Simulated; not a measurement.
**Geometry relaxation of Ti4Re4H (part 1 of 2)**

The run: geometry relaxation of Ti4Re4H (P2, 9 atoms in the cell). Method and program: DFT PBE, scalar-relativistic, plane waves, PAW, no spin polarisation.

The structure derives from an entry of the Crystallography Open Database. It belongs to a series of runs on one base structure; here: 1 H put on empty site 1 of 4 host cells, relaxed.

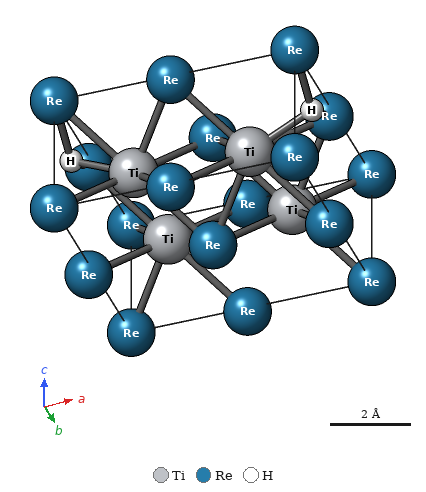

*The starting structure (ball-and-stick view of the cell of the calculation, seen at an oblique angle).*

**Input file**
```yaml
crystal:
  lattice:
    - [6.5659768287, -0.3336040078, 0.0]
    - [-0.3336040078, 6.5659768287, 0.0]
    - [0.0, 0.0, 3.1161864104]
  atoms:
    - { symbol: Ti, position: [0.25, 0.25, 0.5] }
    - { symbol: Ti, position: [0.225824328, 0.774175672, 0.5] }
    - { symbol: Ti, position: [0.725824328, 0.274175672, 0.5] }
    - { symbol: Ti, position: [0.75, 0.75, 0.5] }
    - { symbol: Re, position: [0.475824328, 0.024175672, 0.0] }
    - { symbol: Re, position: [0.5, 0.5, 0.0] }
    - { symbol: Re, position: [0.0, 0.0, 0.0] }
    - { symbol: Re, position: [-0.024175672, 0.524175672, 0.0] }
    - { symbol: H, position: [-0.012087836, 0.262087836, 0.75] }
basis:
  ecutwfc: 420
kpoints:
  mp_grid: { grid: [4, 4, 6] }
hamiltonian:
  xc: pbe
scf:
  occupations: { method: gaussian, width: 0.1 }
output:
  forces: true
  stress: true
  eigenvalues: true
relax:
  adjacent_minimum: "off"
  f_tol: 0.0325
  max_steps: 70
  cell: { stress_tol: 0.24 }
```

Run as:
```bash
dft run input.yaml --threads 2 --pin off --max-ram 5120MiB --backend cpu --events-out ev --progress --plain --runs-dir out
```

**The program's output**
```
Engine: dft, x86_64-unknown-linux-gnu
Pseudopotentials: kind: paw
Pseudopotential: Ti, paw, valence charge 12, recommended cutoff 420 eV (normal), Ti.paw
Pseudopotential: Re, paw, valence charge 15, recommended cutoff 420 eV (normal), Re.paw
Pseudopotential: H, paw, valence charge 1, recommended cutoff 420 eV (normal), H.paw
Functional definition: PBE
  parameter kappa = 0.804
  parameter beta = 0.06672455060314922
  exchange = pbe_x(kappa = kappa, mu = beta*pi^2/3)
  correlation = pbe_c(beta = beta)
Crystal: 9 atoms, lattice volume = 133.998 Å³
Basis set: ecut = 420 eV, 2593 PW (Γ), exchange–correlation on 90×90×48 points (8 copies of the dense FFT grid, shifted against one another)
Bands: 66, of which v1, the nominal top of the filled ones, is band 55 counted from 1 (54 counted from 0)
Symmetry: 2 space group operations
Space group: P2 (ITA 3), of the structure as read, at distance tolerance 5.1e-5 Å
k-points: 40 of 96 (time reversal used)
Non-local potential: Ti, projectors of the file, l = 0: 3, l = 1: 2, l = 2: 3, l = 3: 1
Non-local potential: Re, projectors of the file, l = 0: 3, l = 1: 2, l = 2: 2, l = 3: 1
Non-local potential: H, projectors of the file, l = 0: 2, l = 1: 1
PAW form: soft (Blöchl's): semilocal exchange-correlation on the pseudo side does not see the compensation charge
PAW one-centre angular grid: Ti, 590 points (default); XC on 64 Gauss nodes
PAW one-centre angular grid: Re, 590 points (default); XC on 64 Gauss nodes
PAW one-centre angular grid: H, 110 points (default); XC on 64 Gauss nodes
Initial density: superposition of atomic densities (neutral atoms: chi_scale 0, normalization atom), corrected by the library's trained network
Initial wavefunctions: pseudopotential atomic-orbital guess
Functional: x = pbe(κ = 0.804, μ = 0.2195149727645171), c = pbe(β = 0.06672455060314922)
SCF iter   1: F=—  HF=-53488.721788 eV  |F-HF|=—  |Δ(HF+E_count)|=         —  Δρ=5.56e-3  dr2=1.01e-1  ethr=1.77e-3  ⟨swp⟩=4.5  Hψ=8572  notcnv=0
preconditioner: auto → Kerker (q_TF=auto, 2.636 Å⁻¹)  [metal: Δε(μ)=0.036 eV  Ē_g=4.136 eV  σ=0.100 eV  W_gap=0.20  n_scr=40 (ndim 8)  ℏωp=21.5 eV  f_vac=0.000  D(μ)=5.46/eV (n_scr^D=40)]
SCF iter   2: F=—  HF=-53488.716941 eV  |F-HF|=—  |Δ(HF+E_count)|=   4.85e-3  Δρ=2.92e-3  dr2=2.78e-2  ethr=9.28e-5  ⟨swp⟩=1.0  Hψ=3041  notcnv=0
SCF iter   3: F=—  HF=-53488.714494 eV  |F-HF|=—  |Δ(HF+E_count)|=   2.45e-3  Δρ=4.90e-4  dr2=4.23e-4  ethr=2.55e-5  ⟨swp⟩=2.0  Hψ=2766  notcnv=0
SCF iter   4: F=—  HF=-53488.714429 eV  |F-HF|=—  |Δ(HF+E_count)|=   6.51e-5  Δρ=1.08e-4  dr2=2.73e-5  ethr=3.88e-7  ⟨swp⟩=2.0  Hψ=3348  notcnv=0
SCF iter   5: F=—  HF=-53488.714420 eV  |F-HF|=—  |Δ(HF+E_count)|=   9.07e-6  Δρ=3.43e-5  dr2=2.30e-6  ethr=2.50e-8  ⟨swp⟩=2.2  Hψ=3354  notcnv=0
SCF iter   6: F=—  HF=-53488.714419 eV  |F-HF|=—  |Δ(HF+E_count)|=   2.82e-7  Δρ=8.40e-6  dr2=1.40e-7  ethr=2.11e-9  ⟨swp⟩=2.0  Hψ=3338  notcnv=0
SCF iter   7: F=-53488.714419 eV  HF=-53488.714419 eV  |F-HF|=1.21e-8  |Δ(HF+E_count)|=   1.92e-8  Δρ=2.96e-6  dr2=1.67e-8  ethr=9.17e-11  ⟨swp⟩=9.7  Hψ=9657  notcnv=0
SCF 1 converged in 7 iterations: F = -53488.714419 eV  dr2 = 1.67e-8
  greatest PAW one-centre occupation: 1.000 electrons in one spin orbital (limit 2), on the Re atom at site 5 (counted from 0), in its partial waves of l = 0
relax step   1: F+E_penalty+E_count = -53488.71441927 eV  Δ(F+E_penalty+E_count) = +0.000e0 eV  max|allowed force component| = 1.070e0 eV/Å  Δτ_max = 0.0000 Å  P = -10.513 GPa  Ω = 133.998 Å³  (7 SCF iters, dr2 threshold 1.00e-7 eV, accepted)
Crystal: 9 atoms, lattice volume = 124.552 Å³
Basis set: ecut = 420 eV, 2441 PW (Γ), exchange–correlation on 90×90×48 points (8 copies of the dense FFT grid, shifted against one another)
Initial density: handed on by an earlier stage of this run
Initial wavefunctions: those handed on with the density
iter 1 solved again at ethr=1.39e-3 eV; its pass at ethr=3.10e-3 eV (dr2=1.51e0 eV) is discarded
SCF iter   1: F=—  HF=-53490.135018 eV  |F-HF|=—  |Δ(HF+E_count)|=         —  Δρ=2.07e-2  dr2=1.53e0  ethr=1.39e-3  ⟨swp⟩=1.2  Hψ=13276  notcnv=0
preconditioner: auto → Kerker (q_TF=auto, 2.668 Å⁻¹)  [metal: Δε(μ)=0.001 eV  Ē_g=4.472 eV  σ=0.100 eV  W_gap=0.00  n_scr=38 (ndim 8)  ℏωp=22.3 eV  f_vac=0.000  D(μ)=4.64/eV (n_scr^D=38)]
SCF iter   2: F=—  HF=-53489.992252 eV  |F-HF|=—  |Δ(HF+E_count)|=   1.43e-1  Δρ=1.13e-2  dr2=5.21e-1  ethr=1.39e-3  ⟨swp⟩=1.1  Hψ=2650  notcnv=0
SCF iter   3: F=—  HF=-53489.906561 eV  |F-HF|=—  |Δ(HF+E_count)|=   8.57e-2  Δρ=1.75e-3  dr2=9.52e-3  ethr=4.78e-4  ⟨swp⟩=2.3  Hψ=4421  notcnv=0  defer=11
SCF iter   4: F=—  HF=-53489.904205 eV  |F-HF|=—  |Δ(HF+E_count)|=   2.36e-3  Δρ=3.59e-4  dr2=1.61e-4  ethr=8.73e-6  ⟨swp⟩=2.0  Hψ=3597  notcnv=0  defer=11
SCF iter   5: F=—  HF=-53489.904226 eV  |F-HF|=—  |Δ(HF+E_count)|=   2.07e-5  Δρ=1.12e-4  dr2=1.44e-5  ethr=1.48e-7  ⟨swp⟩=2.1  Hψ=3763  notcnv=0  defer=11
SCF iter   6: F=-53489.904224 eV  HF=-53489.904224 eV  |F-HF|=4.55e-7  |Δ(HF+E_count)|=   1.45e-6  Δρ=2.45e-5  dr2=8.53e-7  ethr=8.26e-10  ⟨swp⟩=8.1  Hψ=13168  notcnv=0
SCF 2 converged in 6 iterations: F = -53489.904224 eV  dr2 = 8.53e-7
relax step   2: F+E_penalty+E_count = -53489.90422398 eV  Δ(F+E_penalty+E_count) = -1.190e0 eV  max|allowed force component| = 3.310e-1 eV/Å  Δτ_max = 0.1050 Å  P = -0.099 GPa  Ω = 124.552 Å³  energy of the carried Pulay correction = +5.750e-3 eV  (6 SCF iters, dr2 threshold 9.00e-7 eV, accepted)
Crystal: 9 atoms, lattice volume = 124.218 Å³
Basis set: ecut = 420 eV, 2419 PW (Γ), exchange–correlation on 90×90×48 points (8 copies of the dense FFT grid, shifted against one another)
iter 1 solved again at ethr=1.62e-4 eV; its pass at ethr=3.10e-3 eV (dr2=1.77e-1 eV) is discarded
SCF iter   1: F=—  HF=-53490.081342 eV  |F-HF|=—  |Δ(HF+E_count)|=         —  Δρ=9.70e-3  dr2=1.77e-1  ethr=1.62e-4  ⟨swp⟩=1.1  Hψ=14225  notcnv=0
preconditioner: auto → Kerker (q_TF=auto, 2.670 Å⁻¹)  [metal: Δε(μ)=0.017 eV  Ē_g=4.462 eV  σ=0.100 eV  W_gap=0.09  n_scr=38 (ndim 8)  ℏωp=22.3 eV  f_vac=0.000  D(μ)=4.95/eV (n_scr^D=38)]
SCF iter   2: F=—  HF=-53490.065572 eV  |F-HF|=—  |Δ(HF+E_count)|=   1.58e-2  Δρ=5.44e-3  dr2=5.53e-2  ethr=1.62e-4  ⟨swp⟩=1.0  Hψ=2640  notcnv=0
SCF iter   3: F=—  HF=-53490.056882 eV  |F-HF|=—  |Δ(HF+E_count)|=   8.69e-3  Δρ=6.64e-4  dr2=7.79e-4  ethr=5.07e-5  ⟨swp⟩=2.0  Hψ=3513  notcnv=0
SCF iter   4: F=—  HF=-53490.056655 eV  |F-HF|=—  |Δ(HF+E_count)|=   2.27e-4  Δρ=1.43e-4  dr2=2.15e-5  ethr=7.15e-7  ⟨swp⟩=2.0  Hψ=3538  notcnv=0
SCF iter   5: F=—  HF=-53490.056654 eV  |F-HF|=—  |Δ(HF+E_count)|=   1.23e-6  Δρ=3.54e-5  dr2=1.97e-6  ethr=1.98e-8  ⟨swp⟩=2.0  Hψ=4018  notcnv=0
SCF iter   6: F=-53490.056654 eV  HF=-53490.056654 eV  |F-HF|=4.32e-8  |Δ(HF+E_count)|=   1.27e-7  Δρ=7.57e-6  dr2=9.09e-8  ethr=8.26e-10  ⟨swp⟩=8.2  Hψ=10606  notcnv=0
SCF 3 converged in 6 iterations: F = -53490.056654 eV  dr2 = 9.09e-8
relax step   3: F+E_penalty+E_count = -53490.05665385 eV  Δ(F+E_penalty+E_count) = -1.524e-1 eV  max|allowed force component| = 1.538e-1 eV/Å  Δτ_max = 0.1513 Å  P = +0.088 GPa  Ω = 124.218 Å³  energy of the carried Pulay correction = +5.962e-3 eV  (6 SCF iters, dr2 threshold 9.00e-7 eV, accepted)
Crystal: 9 atoms, lattice volume = 123.934 Å³
iter 1 solved again at ethr=4.58e-5 eV; its pass at ethr=3.10e-3 eV (dr2=4.99e-2 eV) is discarded
SCF iter   1: F=—  HF=-53490.102849 eV  |F-HF|=—  |Δ(HF+E_count)|=         —  Δρ=5.56e-3  dr2=5.00e-2  ethr=4.58e-5  ⟨swp⟩=1.2  Hψ=14567  notcnv=0  defer=3
preconditioner: auto → Kerker (q_TF=auto, 2.671 Å⁻¹)  [metal: Δε(μ)=0.015 eV  Ē_g=4.465 eV  σ=0.100 eV  W_gap=0.08  n_scr=38 (ndim 8)  ℏωp=22.4 eV  f_vac=0.000  D(μ)=5.60/eV (n_scr^D=50)]
SCF iter   2: F=—  HF=-53490.096486 eV  |F-HF|=—  |Δ(HF+E_count)|=   6.36e-3  Δρ=3.13e-3  dr2=1.72e-2  ethr=4.58e-5  ⟨swp⟩=1.0  Hψ=2641  notcnv=0
SCF iter   3: F=—  HF=-53490.092764 eV  |F-HF|=—  |Δ(HF+E_count)|=   3.72e-3  Δρ=4.15e-4  dr2=3.50e-4  ethr=1.57e-5  ⟨swp⟩=2.0  Hψ=3517  notcnv=0
SCF iter   4: F=—  HF=-53490.092590 eV  |F-HF|=—  |Δ(HF+E_count)|=   1.73e-4  Δρ=8.37e-5  dr2=4.78e-6  ethr=3.22e-7  ⟨swp⟩=2.0  Hψ=3530  notcnv=0
iter 5 did not close the SCF: its close was put off for the readings that it lacked (scf_convergence_deferred on its scf_iter line)
SCF iter   5: F=-53490.092590 eV  HF=-53490.092590 eV  |F-HF|=1.48e-7  |Δ(HF+E_count)|=   7.58e-8  Δρ=2.02e-5  dr2=3.88e-7  ethr=4.39e-9  ⟨swp⟩=2.0  Hψ=4052  notcnv=0
SCF iter   6: F=-53490.092590 eV  HF=-53490.092590 eV  |F-HF|=9.79e-9  |Δ(HF+E_count)|=   4.83e-8  Δρ=4.59e-6  dr2=2.44e-8  ethr=3.56e-10  ⟨swp⟩=5.5  Hψ=11110  notcnv=0
SCF 4 converged in 6 iterations: F = -53490.092590 eV  dr2 = 2.44e-8
relax step   4: F+E_penalty+E_count = -53490.09259015 eV  Δ(F+E_penalty+E_count) = -3.594e-2 eV  max|allowed force component| = 9.036e-2 eV/Å  Δτ_max = 0.0179 Å  P = +0.485 GPa  Ω = 123.934 Å³  energy of the carried Pulay correction = +6.142e-3 eV  (6 SCF iters, dr2 threshold 9.00e-7 eV, accepted)
Crystal: 9 atoms, lattice volume = 124.382 Å³
Basis set: ecut = 420 eV, 2443 PW (Γ), exchange–correlation on 90×90×48 points (8 copies of the dense FFT grid, shifted against one another)
iter 1 solved again at ethr=1.79e-5 eV; its pass at ethr=3.10e-3 eV (dr2=1.96e-2 eV) is discarded
SCF iter   1: F=—  HF=-53490.104929 eV  |F-HF|=—  |Δ(HF+E_count)|=         —  Δρ=3.30e-3  dr2=1.97e-2  ethr=1.79e-5  ⟨swp⟩=1.9  Hψ=13032  notcnv=0
preconditioner: auto → Kerker (q_TF=auto, 2.669 Å⁻¹)  [metal: Δε(μ)=0.016 eV  Ē_g=4.444 eV  σ=0.100 eV  W_gap=0.09  n_scr=38 (ndim 8)  ℏωp=22.3 eV  f_vac=0.000  D(μ)=5.90/eV (n_scr^D=50)]
SCF iter   2: F=—  HF=-53490.103249 eV  |F-HF|=—  |Δ(HF+E_count)|=   1.68e-3  Δρ=1.79e-3  dr2=5.67e-3  ethr=1.79e-5  ⟨swp⟩=1.0  Hψ=2640  notcnv=0
SCF iter   3: F=—  HF=-53490.102519 eV  |F-HF|=—  |Δ(HF+E_count)|=   7.31e-4  Δρ=2.32e-4  dr2=8.48e-5  ethr=5.20e-6  ⟨swp⟩=2.0  Hψ=2908  notcnv=0
SCF iter   4: F=—  HF=-53490.102415 eV  |F-HF|=—  |Δ(HF+E_count)|=   1.04e-4  Δρ=4.33e-5  dr2=2.08e-6  ethr=7.78e-8  ⟨swp⟩=2.0  Hψ=3483  notcnv=0
iter 5 did not close the SCF: its close was put off for the readings that it lacked (scf_convergence_deferred on its scf_iter line)
SCF iter   5: F=-53490.102415 eV  HF=-53490.102415 eV  |F-HF|=7.66e-8  |Δ(HF+E_count)|=   2.25e-7  Δρ=1.04e-5  dr2=1.29e-7  ethr=1.91e-9  ⟨swp⟩=2.0  Hψ=4441  notcnv=0
SCF iter   6: F=-53490.102415 eV  HF=-53490.102415 eV  |F-HF|=2.16e-9  |Δ(HF+E_count)|=   1.76e-8  Δρ=2.37e-6  dr2=6.16e-9  ethr=1.18e-10  ⟨swp⟩=4.6  Hψ=9440  notcnv=0
SCF 5 converged in 6 iterations: F = -53490.102415 eV  dr2 = 6.16e-9
relax step   5: F+E_penalty+E_count = -53490.10241503 eV  Δ(F+E_penalty+E_count) = -9.825e-3 eV  max|allowed force component| = 7.036e-2 eV/Å  Δτ_max = 0.0147 Å  P = -0.394 GPa  Ω = 124.382 Å³  energy of the carried Pulay correction = +5.858e-3 eV  (6 SCF iters, dr2 threshold 9.00e-7 eV, accepted)
Crystal: 9 atoms, lattice volume = 124.194 Å³
Basis set: ecut = 420 eV, 2447 PW (Γ), exchange–correlation on 90×90×48 points (8 copies of the dense FFT grid, shifted against one another)
iter 1 solved again at ethr=4.72e-6 eV; its pass at ethr=3.10e-3 eV (dr2=5.15e-3 eV) is discarded
SCF iter   1: F=—  HF=-53490.105238 eV  |F-HF|=—  |Δ(HF+E_count)|=         —  Δρ=1.30e-3  dr2=5.07e-3  ethr=4.72e-6  ⟨swp⟩=2.0  Hψ=10534  notcnv=0
preconditioner: auto → Kerker (q_TF=auto, 2.670 Å⁻¹)  [metal: Δε(μ)=0.003 eV  Ē_g=4.455 eV  σ=0.100 eV  W_gap=0.02  n_scr=38 (ndim 8)  ℏωp=22.4 eV  f_vac=0.000  D(μ)=5.82/eV (n_scr^D=50)]
SCF iter   2: F=—  HF=-53490.104939 eV  |F-HF|=—  |Δ(HF+E_count)|=   3.00e-4  Δρ=6.94e-4  dr2=1.44e-3  ethr=4.65e-6  ⟨swp⟩=1.0  Hψ=2640  notcnv=0
SCF iter   3: F=—  HF=-53490.104818 eV  |F-HF|=—  |Δ(HF+E_count)|=   1.21e-4  Δρ=9.39e-5  dr2=1.63e-5  ethr=1.32e-6  ⟨swp⟩=1.8  Hψ=2734  notcnv=0
SCF iter   4: F=—  HF=-53490.104731 eV  |F-HF|=—  |Δ(HF+E_count)|=   8.66e-5  Δρ=1.64e-5  dr2=4.78e-7  ethr=1.50e-8  ⟨swp⟩=2.0  Hψ=3548  notcnv=0
iter 5 did not close the SCF: its close was put off for the readings that it lacked (scf_convergence_deferred on its scf_iter line)
SCF iter   5: F=-53490.104731 eV  HF=-53490.104731 eV  |F-HF|=2.26e-8  |Δ(HF+E_count)|=   4.99e-8  Δρ=4.91e-6  dr2=3.30e-8  ethr=4.38e-10  ⟨swp⟩=2.1  Hψ=3683  notcnv=0
SCF iter   6: F=-53490.104731 eV  HF=-53490.104731 eV  |F-HF|=1.11e-9  |Δ(HF+E_count)|=   7.28e-9  Δρ=1.19e-6  dr2=2.02e-9  ethr=3.02e-11  ⟨swp⟩=3.8  Hψ=8431  notcnv=0
SCF 6 converged in 6 iterations: F = -53490.104731 eV  dr2 = 2.02e-9
relax step   6: F+E_penalty+E_count = -53490.10473141 eV  Δ(F+E_penalty+E_count) = -2.316e-3 eV  max|allowed force component| = 6.777e-3 eV/Å  Δτ_max = 0.0077 Å  P = -0.044 GPa  Ω = 124.194 Å³  energy of the carried Pulay correction = +5.977e-3 eV  (6 SCF iters, dr2 threshold 9.00e-7 eV, accepted)
Initial wavefunctions: pseudopotential atomic-orbital guess (no wavefunctions were taken with the density)
iter 1 solved again at ethr=1.22e-7 eV; its pass at ethr=3.10e-3 eV (dr2=1.33e-4 eV) is discarded
SCF iter   1: F=—  HF=-53490.099652 eV  |F-HF|=—  |Δ(HF+E_count)|=         —  Δρ=3.06e-4  dr2=1.34e-5  ethr=1.22e-7  ⟨swp⟩=3.9  Hψ=14751  notcnv=0
preconditioner: auto → Kerker (q_TF=auto, 2.670 Å⁻¹)  [metal: Δε(μ)=0.001 eV  Ē_g=4.454 eV  σ=0.100 eV  W_gap=0.01  n_scr=38 (ndim 8)  ℏωp=22.4 eV  f_vac=0.000  D(μ)=5.86/eV (n_scr^D=50)]
SCF iter   2: F=—  HF=-53490.099588 eV  |F-HF|=—  |Δ(HF+E_count)|=   6.35e-5  Δρ=1.60e-4  dr2=3.62e-6  ethr=1.23e-8  ⟨swp⟩=2.5  Hψ=4472  notcnv=0
SCF iter   3: F=—  HF=-53490.099603 eV  |F-HF|=—  |Δ(HF+E_count)|=   1.51e-5  Δρ=8.87e-6  dr2=2.14e-8  ethr=3.32e-9  ⟨swp⟩=2.0  Hψ=4781  notcnv=0
iter 4 did not close the SCF: its close was put off for the readings that it lacked (scf_convergence_deferred on its scf_iter line)
SCF iter   4: F=-53490.099603 eV  HF=-53490.099603 eV  |F-HF|=2.98e-10  |Δ(HF+E_count)|=   2.25e-8  Δρ=1.89e-6  dr2=1.59e-9  ethr=1.97e-11  ⟨swp⟩=2.0  Hψ=3607  notcnv=0
iter 5 did not close the SCF: its close was put off for the readings that it lacked (scf_convergence_deferred on its scf_iter line)
SCF iter   5: F=-53490.099603 eV  HF=-53490.099603 eV  |F-HF|=2.91e-11  |Δ(HF+E_count)|=  5.17e-10  Δρ=2.90e-7  dr2=7.31e-11  ethr=1.46e-12  ⟨swp⟩=2.7  Hψ=4518  notcnv=0
SCF iter   6: F=-53490.099603 eV  HF=-53490.099603 eV  |F-HF|=0.00e0  |Δ(HF+E_count)|=  2.18e-11  Δρ=4.29e-8  dr2=1.49e-12  ethr=1.00e-12  ⟨swp⟩=2.8  Hψ=6499  notcnv=0
SCF 7 converged in 6 iterations: F = -53490.099603 eV  dr2 = 1.49e-12
relax step   7: F+E_penalty+E_count = -53490.09960330 eV  Δ(F+E_penalty+E_count) = +5.128e-3 eV  max|allowed force component| = 7.065e-3 eV/Å  Δτ_max = 0.0000 Å  P = -0.044 GPa  Ω = 124.194 Å³  stress off target by 7.64e-2 GPa  SCF on the basis re-selected at this cell (its energy is not comparable with the rows above)  (6 SCF iters)
```

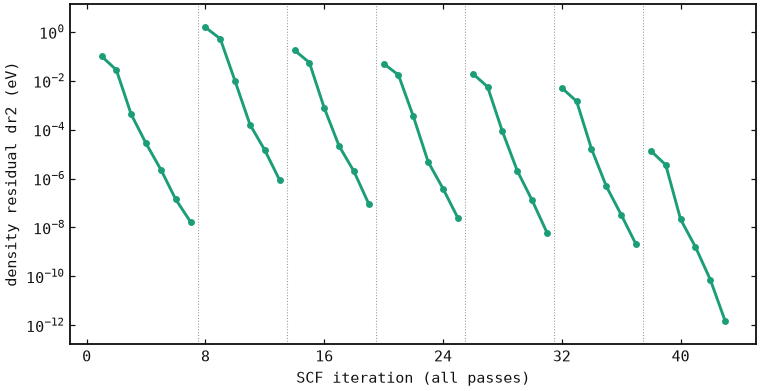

*Convergence of the self-consistent field: density residual dr2 against the SCF iteration. The dotted lines part the SCF passes of the relaxation: geometry steps, rejected trials and re-solves on a re-selected basis.*

The 7 passes take 6 to 7 iterations each, 43 in all.

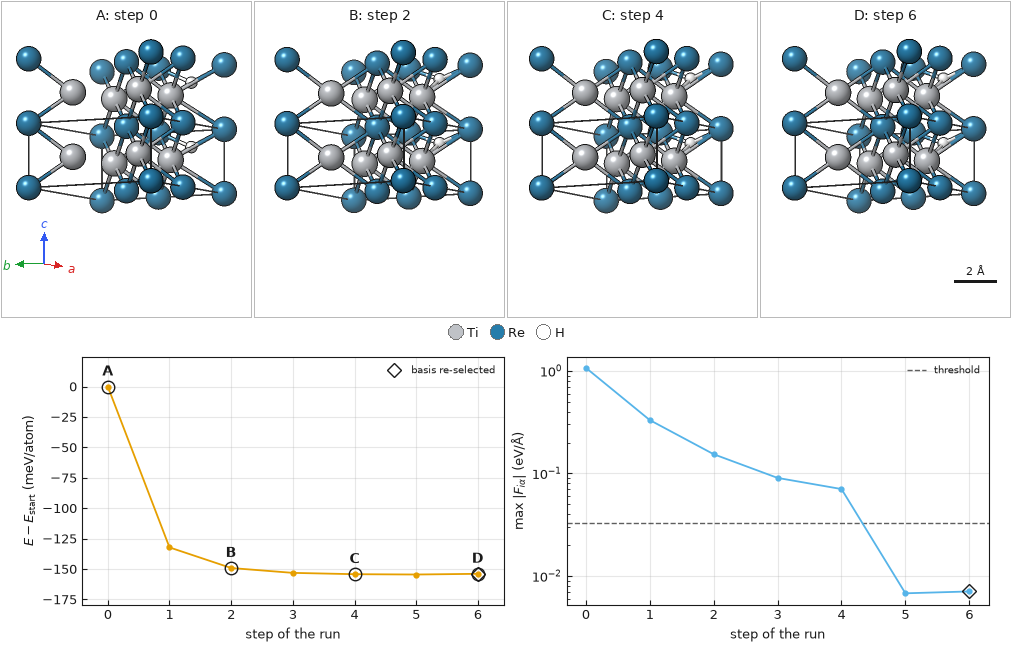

*Frames of the relaxation (ball-and-stick view of the cell of the calculation, repeated 1 × 1 × 2, seen at an oblique angle) above the curves, on which the letters mark them (the first geometry is step 0 here and step 1 in the log).*

Timing: the PBE cell relaxation behind this (9 atoms in its input) took 67 s on 2 threads of Intel Xeon 6975P-C (Granite Rapids), with a peak memory of 0.64 GiB. The machine was shared, so the time is rough. The program was a development build.
